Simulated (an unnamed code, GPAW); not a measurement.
**NaTaS3 (model structure): what the settings do to the optical spectrum**

Aim: to see which settings the spectrum of NaTaS3 (model structure) depends on. The cell was made here by substitution or stacking, whether or not such a phase is known. It was built so: All K replaced by Na and O replaced by S in the Pm-3m structure of KTaO3. The cell is first relaxed with the unnamed code.

Calculated with GPAW 26.7.0; DFT, PBE, plane-wave PAW (GPAW data sets), scalar-relativistic, RPA, optical limit.

### Step 1. The starting structure

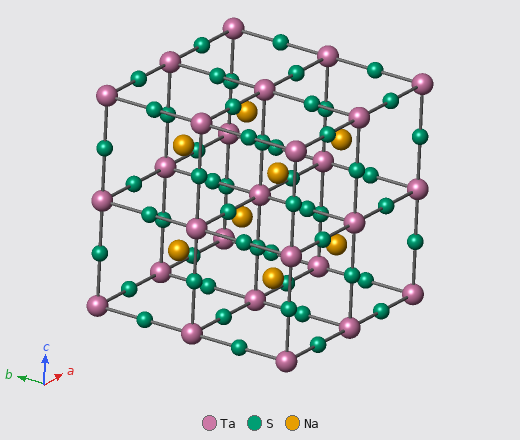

Start, viewed from a free direction; tantalum pink, sulfur teal, sodium orange. 2×2×2 cells are drawn. Some periodic images of atoms are drawn too.

### Step 2. Relaxation

The structure was built or cut out here, so it is relaxed before any spectrum is computed.

This step: DFT, PBE, plane-wave PAW, default files, scalar-relativistic, relaxation (unnamed code).

input.yaml

```yaml
crystal:
  lattice:
    - [4.49120298, 0.0, 0.0]
    - [0.0, 4.49120298, 0.0]
    - [0.0, 0.0, 4.49120298]
  atoms:
    - { symbol: Ta, position: [0.0, 0.0, 0.0] }
    - { symbol: S, position: [0.0, 0.0, 0.5] }
    - { symbol: S, position: [0.0, 0.5, 0.0] }
    - { symbol: S, position: [0.5, 0.0, 0.0] }
    - { symbol: Na, position: [0.5, 0.5, 0.5] }
kpoints:
  mp_grid: { grid: [5, 5, 5] }
scf:
  occupations: { method: fermi_dirac, width: 0.05 }
hamiltonian:
  xc: pbe
output:
  forces: true
  stress: true
relax:
  f_tol: 0.02
  max_steps: 50
  cell: {}
```

On the command line:

```console
dft run input.yaml --threads 1 --pin off --max-ram 4096MiB --backend cpu --events-out ev --progress --plain --runs-dir out
```

Numbers of over 12 decimals in the logs are rounded to 6 here.

Log:

```text
Engine: dft, x86_64-unknown-linux-gnu
Pseudopotentials: kind: paw
Pseudopotential: Ta, paw, valence charge 13, recommended cutoff 420 eV (normal), Ta.paw
Pseudopotential: S, paw, valence charge 6, recommended cutoff 420 eV (normal), S.paw
Pseudopotential: Na, paw, valence charge 9, recommended cutoff 420 eV (normal), Na.paw
Functional definition: PBE
  parameter kappa = 0.804
[...]
F+E_penalty+E_count = -14129.16682908 eV   max|allowed force component| = 1.198e-29 eV/Å   (the final SCF, on the basis selected at the relaxed cell)
  cell:  # Å, volume = 112.6887 Å³
    - [4.830144, 0, 0]
    - [0, 4.830144, 0]
    - [0, 0, 4.830144]
  atoms:
    - { symbol: Ta, position: [0, 0, 0] }
    - { symbol: S, position: [0, 0, 0.5] }
    - { symbol: S, position: [0, 0.5, 0] }
    - { symbol: S, position: [0.5, 0, 0] }
    - { symbol: Na, position: [0.5, 0.5, 0.5] }
[key lines of the parts left out:]
SCF converged after 7 iterations
Free energy (F): -14129.166829 eV
Fermi energy:    6.215150 eV
P = ⅓ Tr σ = 0.0002 GPa (0.002 kbar)
```

Wall time 12 s (1 thread of Intel Xeon 6975P-C (Granite Rapids), shared host); peak memory 0.43 GiB.

Relaxation path:

| step | energy less that of the first step (eV) | largest force component (eV/Å) | pressure (GPa) | volume (Å³) |
| --- | --- | --- | --- | --- |
| 1 | 0.0000 | 0.0000 | 29.12 | 90.59 |
| 2 | -1.4819 | 0.0000 | 7.44 | 104.50 |
| 3 | -1.6446 | 0.0000 | 1.83 | 110.30 |
| 4 | -1.6567 | 0.0000 | -0.33 | 113.04 |
| 5 | -1.6572 | 0.0000 | -0.01 | 112.61 |
| 6* | -1.6635 | 0.0000 | 0.06 | 112.61 |
| 7 | -1.6635 | 0.0000 | 0.00 | 112.69 |
| 8* | -1.6635 | 0.0000 | 0.00 | 112.69 |

Relaxation steps marked * repeat the geometry before them on a plane-wave basis chosen anew for their cell, so energy and pressure can jump there.

The run keeps the 48 symmetry operations that it works with, so distortions that break them were not tested.

| conventional cell, symmetrised | before | after | change |
| --- | --- | --- | --- |
| a (Å) | 4.491 | 4.830 | +7.5 % |
| b (Å) | 4.491 | 4.830 | +7.5 % |
| c (Å) | 4.491 | 4.830 | +7.5 % |
| volume (Å³/atom) | 18.12 | 22.54 | +24.4 % |

The relaxed structure:

```
Ta S Na
1.0
     4.83014    0.00000    0.00000
     0.00000    4.83014    0.00000
     0.00000    0.00000    4.83014
Ta S Na
1 3 1
Direct
  0.00000 0.00000 0.00000
  0.00000 0.00000 0.50000
  0.00000 0.50000 0.00000
  0.50000 0.00000 0.00000
  0.50000 0.50000 0.50000
```

The relaxation ends with a pressure of 0.00 GPa.

### Step 3. Ground state

First the ground state: is it a metal or has it a gap?

This step: DFT, PBE, plane-wave PAW (GPAW data sets), scalar-relativistic, ground state (GPAW 26.7.0).

gs.py

```python
from ase import Atoms
from ase.dft.bandgap import bandgap
from gpaw import GPAW, PW, FermiDirac

atoms = Atoms(['Ta', 'S', 'S', 'S', 'Na'],
              cell=[[4.830143992000, 0.000000000000, 0.000000000000],
                    [0.000000000000, 4.830143992000, 0.000000000000],
                    [0.000000000000, 0.000000000000, 4.830143992000]],
              scaled_positions=[[0.000000000000, 1.000000000000, 1.000000000000],
                                [1.000000000000, 0.000000000000, 0.500000000000],
                                [1.000000000000, 0.500000000000, 1.000000000000],
                                [0.500000000000, 1.000000000000, 0.000000000000],
                                [0.500000000000, 0.500000000000, 0.500000000000]],
              pbc=[True, True, True])
atoms.calc = GPAW(mode=PW(500), xc='PBE', kpts={'size': (5, 5, 5), 'gamma': True},
                  occupations=FermiDirac(0.05), maxiter=150, txt='gs.txt')
print('energy (eV)', atoms.get_potential_energy())
print('Fermi level (eV)', atoms.calc.get_fermi_level())
print('valence electrons', atoms.calc.get_number_of_electrons())
print('gap (eV)', bandgap(atoms.calc, output=None)[0])
print('direct gap (eV)', bandgap(atoms.calc, direct=True, output=None)[0])
atoms.calc.write('gs.gpw')
```

On the command line:

```console
OMP_NUM_THREADS=1 python gs.py
```

Log:

```text
__  _  _
 | _ |_)|_||  |
 |__||  | ||/\| - 26.7.0

Versions:
  Python: 3.12.14
  ASE:    3.29.0
  Numpy:  2.5.5
  Scipy:  1.18.1
  Libxc:  7.0.0

Input parameters:
  mode=PW(ecut=500.0),
  kpts=MonkhorstPack(size=(5, 5, 5), gamma=True),
  maxiter=150,
  occupations=Occupations(name='fermi-dirac', width=0.05, fixmagmom=False),
  xc=XC(name='PBE')

Diagonalizing LCAO Hamiltonian
Converting LCAO to pw mode
[...]
| band index |      eig [eV] | occ [0-2] |
|          0 |       -64.447 |     2.000 |
|        ... |               |           |
|         14 |         3.116 |     2.000 |
|         15 |         3.116 |     2.000 |
[...]
|         25 |         9.208 |     0.000 |
|         26 |        10.498 |     0.000 |

No gap
No difference between direct/indirect transitions

--- standard output ---
energy (eV) -27.760817
Fermi level (eV) 4.279029
valence electrons 38.0
gap (eV) 0.0
direct gap (eV) 0.0
[key lines of the parts left out:]
Converged in 9 steps
Free energy:     -27.773317
dipole moment: (13.571088, 17.393130, 17.393130)  # |e|*Ang
```

This step gave:

* energy: -27.76 eV
* Fermi energy: 4.279 eV
* electrons: 38

There are states at the Fermi level within the smearing, so the occupations stay smeared and the carriers get a Drude term.

### Step 4. Bands for the response

The response needs many more empty bands than the density does.

This step: DFT, PBE, plane-wave PAW (GPAW data sets), scalar-relativistic, bands at fixed density (GPAW 26.7.0).

nscf.py

```python
from ase.dft.bandgap import bandgap
from gpaw import GPAW, FermiDirac

calc = GPAW('gs.gpw').fixed_density(kpts={'size': (8, 8, 8), 'gamma': True}, nbands=63, convergence={'bands': 57},
                                    occupations=FermiDirac(0.05), txt='nscf.txt')
print('gap (eV)', bandgap(calc, output=None)[0])
print('direct gap (eV)', bandgap(calc, direct=True, output=None)[0])
print('top band over the Fermi level (eV)', min(calc.get_eigenvalues(kpt=k)[56] for k in range(len(calc.get_ibz_k_points()))) - calc.get_fermi_level())
calc.write('full.gpw', mode='all')
```

On the command line:

```console
OMP_NUM_THREADS=1 python nscf.py
```

Log:

```text
Diagonalizing LCAO Hamiltonian
Converting LCAO to pw mode
convergence criteria:
- Maximum integral of absolute [eigenst]ate change: 4e-08 eV^2 / valence electron
maximum number of iterations: 150

SCF iterations
|iter     |      energy | eigst |  dens |
|iter:   1||             | +3.31 |       |
|iter:   2||             | +2.13 |       |
|iter:   3||             | +1.05 |       |
[...]
|iter:  11||             | -6.38 |       |
|iter:  12||             | -7.07 |       |
|iter:  13||             | -7.59c|       |
SCF steps: 13
  __  _  _
 | _ |_)|_||  |
 |__||  | ||/\| - 26.7.0

Versions:
  Python: 3.12.14
  ASE:    3.29.0
  Numpy:  2.5.5
  Scipy:  1.18.1
  Libxc:  7.0.0

Input parameters:
  mode=PW(ecut=500.0),
  convergence={'bands': 57},
  gpts=array([25, 25, 25]),
  kpts=MonkhorstPack(size=(8, 8, 8), gamma=True),
  maxiter=150,
  nbands=63,
  occupations=Occupations(name='fermi-dirac', width=0.05, fixmagmom=False),
  parallel={},
  xc=XC(name='PBE')

--- standard output ---
gap (eV) 0.0
direct gap (eV) 0.0
top band over the Fermi level (eV) 21.213401
```

### Step 5. Dielectric function, RPA

Local fields let the induced charge screen the field inside the cell, which as a rule lowers ε, most along directions where the density is uneven.

This step: DFT, PBE, plane-wave PAW (GPAW data sets), scalar-relativistic, RPA, optical limit (GPAW 26.7.0).

df.py

```python
from gpaw.response.df import DielectricFunction

df = DielectricFunction('full.gpw', frequencies={'type': 'nonlinear', 'domega0': 0.03, 'omega2': 8},
                        ecut=30,
                        eta=0.2,
                        nbands=57,
                        rate=0.1,
                        txt='df.txt')
for direction in ['x']:
    df.get_dielectric_function(xc='RPA', direction=direction, filename=f'df_{direction}.csv')
```

On the command line:

```console
OMP_NUM_THREADS=1 python df.py
```

Log:

```text
Using integrator: PointIntegrator
NonLinearFrequencyDescriptor(from 0.000 to 92.916 eV, 534 points)
Nonperiodic BCs:  [False False False]
Using integrator: PointIntegrator
NonLinearFrequencyDescriptor(from 0.000 to 92.916 eV, 534 points)
Nonperiodic BCs:  [False False False]
Using integrator: PointIntegrator

Calculating chi0 body with:
    Ground state adapter containing:
    Number of spins: 1
    Number of kpoints: 512
    Number of irreducible kpoints: 35
    Number of completely occupied states: 16
    Number of partially occupied states: 22

[...]
Integral kind: spectral function wings

Calculating drude chi0 with:
    Number of frequency points:534
    Plasma frequency decay rate: 0.1 eV

    Ground state adapter containing:
    Number of spins: 1
    Number of kpoints: 512
    Number of irreducible kpoints: 35
    Number of completely occupied states: 16
    Number of partially occupied states: 22

Symmetries of q_c:
    Direct symmetries (Uq -> q): 48
    Indirect symmetries (TUq -> q): 0
In total 48 allowed symmetries.

35 groups of equivalent kpoints. 93.1640625% reduction.

Integral kind: intraband
Plasma frequency:
[[2.23-0.j 0.  -0.j 0.  +0.j]
 [0.  -0.j 2.23-0.j 0.  +0.j]
 [0.  +0.j 0.  +0.j 2.23-0.j]]
```

The Im ε, E ∥ x has structure finer than the step of the table below, so its rows give means over 1 eV, whole bins alone (the curve runs from 0.305 to 15.0 eV). Peaks (eV: height): 1.5: 16.9, 2.4: 12.1.

Sum at mesh points, not converged in k. Im ε, E ∥ x against photon energy; means over each step:

| photon energy (eV) | Im ε, E ∥ x |
| --- | --- |
| 1 | 6.79 |
| 2 | 10.2 |
| 3 | 7.67 |
| 4 | 3.56 |
| 5 | 2.89 |
| 6 | 3.74 |
| 7 | 4.02 |
| 8 | 3.03 |
| 9 | 2.64 |
| 10 | 1.96 |
| 11 | 1.42 |
| 12 | 1.19 |
| 13 | 1.05 |
| 14 | 1.01 |

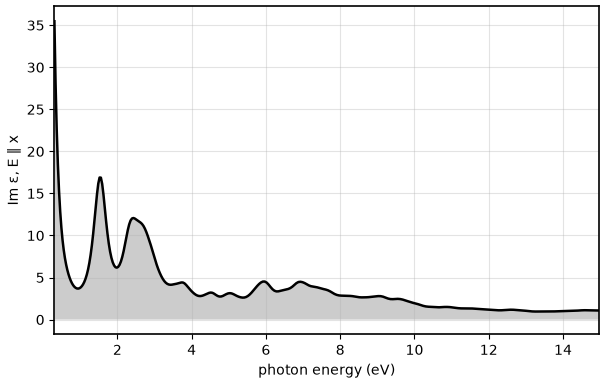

Im ε, E ∥ x against photon energy.

### Step 6. A changed input

In this try the input is made faulty on purpose, to show what that does.

df.py, as its differences from that of step 5:

```diff
@@ -4,3 +4,3 @@
                         ecut=30,
-                        eta=0.2,
+                        eta=0.005,
                         nbands=57,
```

On the command line:

```console
OMP_NUM_THREADS=1 python df.py
```

Log:

```text
Using integrator: PointIntegrator
NonLinearFrequencyDescriptor(from 0.000 to 92.916 eV, 534 points)
Nonperiodic BCs:  [False False False]
Using integrator: PointIntegrator
NonLinearFrequencyDescriptor(from 0.000 to 92.916 eV, 534 points)
Nonperiodic BCs:  [False False False]
Using integrator: PointIntegrator

Calculating chi0 body with:
    Ground state adapter containing:
    Number of spins: 1
    Number of kpoints: 512
    Number of irreducible kpoints: 35
    Number of completely occupied states: 16
    Number of partially occupied states: 22

    Linear response parametrization:
    q_c: [0.0, 0.0, 0.0]
    Number of frequency points: 534
    Planewave cutoff: 30.0
    Number of bands: 57
    Number of planewaves: 33
    Broadening (eta): 0.005

Integrating chi0 body.

Symmetries of q_c:
    Direct symmetries (Uq -> q): 48
    Indirect symmetries (TUq -> q): 0
In total 48 allowed symmetries.

35 groups of equivalent kpoints. 93.1640625% reduction.

Integral kind: spectral function

Calculating chi0 optical extensions with:
    Ground state adapter containing:
    Number of spins: 1
    Number of kpoints: 512
    Number of irreducible kpoints: 35
    Number of completely occupied states: 16
    Number of partially occupied states: 22

    Linear response parametrization:
    Number of frequency points: 534
    Planewave cutoff: 30.0
    Number of bands: 57
    Number of planewaves: 33
    Broadening (eta): 0.005
Integrating chi0 head and wings.

Symmetries of q_c:
    Direct symmetries (Uq -> q): 48
    Indirect symmetries (TUq -> q): 0
In total 48 allowed symmetries.

35 groups of equivalent kpoints. 93.1640625% reduction.

Integral kind: spectral function wings

Calculating drude chi0 with:
    Number of frequency points:534
    Plasma frequency decay rate: 0.1 eV

    Ground state adapter containing:
    Number of spins: 1
    Number of kpoints: 512
    Number of irreducible kpoints: 35
    Number of completely occupied states: 16
    Number of partially occupied states: 22

Symmetries of q_c:
    Direct symmetries (Uq -> q): 48
    Indirect symmetries (TUq -> q): 0
In total 48 allowed symmetries.

35 groups of equivalent kpoints. 93.1640625% reduction.

Integral kind: intraband
Plasma frequency:
[[2.23-0.j 0.  -0.j 0.  +0.j]
 [0.  -0.j 2.23-0.j 0.  +0.j]
 [0.  +0.j 0.  +0.j 2.23-0.j]]
```

The run finished. A setting was moved off its sound value on purpose, so it serves as a test and not as the result.

The fault put into the input: a broadening far under the mesh's level spacing.

The cure is to go back to the base run's input.

The Im ε has structure finer than the step of the table below, so its rows give means over 0.5 eV, whole bins alone (the curve runs from 0.305 to 15.0 eV). Peaks (eV: height): sound run 1.52: 16.9, 2.43: 12.1; this run 1.52: 96.2, 2.36: 35.0, 2.47: 27.3, 2.74: 22.6, 3.76: 13.2.

The runs together. The Im ε by photon energy; means over each step:

| photon energy (eV) | sound run | this run |
| --- | --- | --- |
| 1.0 | 4.40 | 1.37 |
| 1.5 | 12.9 | 20.8 |
| 2.0 | 7.41 | 1.83 |
| 2.5 | 11.5 | 17.0 |
| 3.0 | 7.48 | 7.51 |
| 3.5 | 4.28 | 3.27 |
| 4.0 | 3.47 | 3.39 |
| 4.5 | 3.00 | 2.94 |
| 5.0 | 2.95 | 2.93 |
| 5.5 | 2.98 | 2.24 |
| 6.0 | 4.12 | 5.01 |
| 6.5 | 3.57 | 2.96 |
| 7.0 | 4.26 | 5.08 |
| 7.5 | 3.67 | 4.12 |
| 8.0 | 2.93 | 2.63 |
| 8.5 | 2.70 | 2.66 |
| 9.0 | 2.72 | 3.00 |
| 9.5 | 2.44 | 2.47 |
| 10.0 | 1.95 | 1.89 |
| 10.5 | 1.51 | 1.26 |
| 11.0 | 1.44 | 1.46 |
| 11.5 | 1.31 | 1.29 |
| 12.0 | 1.18 | 1.12 |
| 12.5 | 1.14 | 1.15 |
| 13.0 | 1.04 | 0.973 |
| 13.5 | 0.966 | 0.910 |
| 14.0 | 1.01 | 0.984 |
| 14.5 | 1.09 | 1.13 |

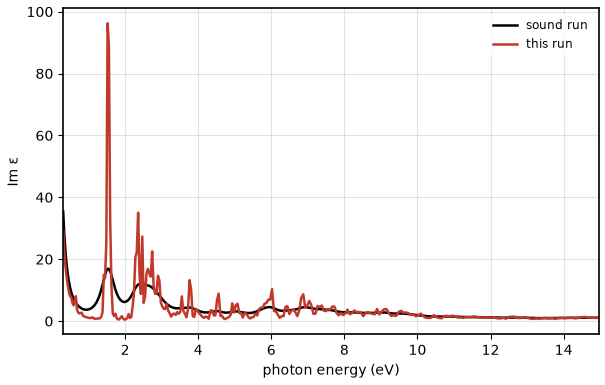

Im ε, plotted against photon energy.

(Part 1 of 2 ends here.)

[Machine, clock and banner lines and Python warnings are left out of the logs.]

[Logs are printed without paths, hosts, clocks, repeated set-up lines and the standing remarks that a program may print on its own settings, such as how far it seeks lower states.]

[Hosts, paths, dates, database ids (printed as entryN), source tags and the programs' standing remarks are cut or masked in the printed files.]
